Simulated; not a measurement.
# The band structure of CsPbCl₃

CsPbCl₃ (space group Pm3̄m, No. 221), with a = 5.669 Å. These bands were taken from a PBE calculation by the program (a plane-wave cutoff of 420 eV and 6 × 6 × 6 k-points). Dots are the computed points. Zero is the top of the valence band.

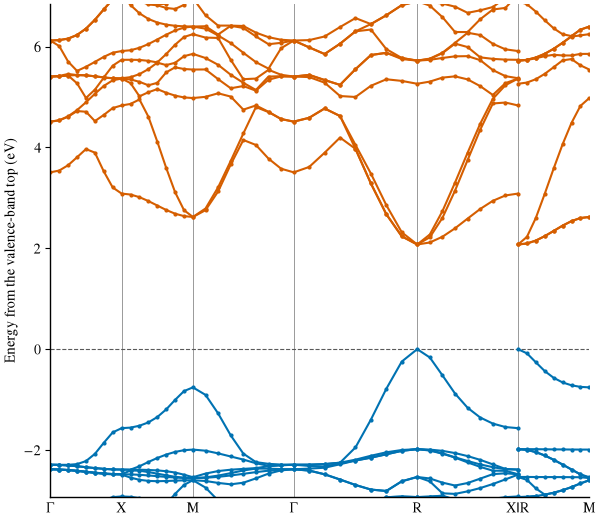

## Read from the plot

1. Where on the path is the highest filled state?
2. Where is the bottom of the conduction band?
3. Is the gap on this path direct, and how large is it?

## Answers

1. At R.
2. At R.
3. Direct, 2.08 eV.

Gaps from PBE tend to fall short of measured ones, often by a third or more. The run leaves out spin–orbit coupling, which for Pb splits and shifts bands noticeably.

What the underlying runs cost (PBE+D3(BJ), CsPbCl3, 5 atoms, k-mesh 6×6×6, cutoff 420 eV), all on 4 threads of Arm Neoverse V1, shared host:

| run | dense mesh | wall time |
| --- | --- | --- |
| SCF | – | 2.7 s |
| SCF, dense-mesh levels and bands, from a saved state | 8×8×8 | 5.2 s |
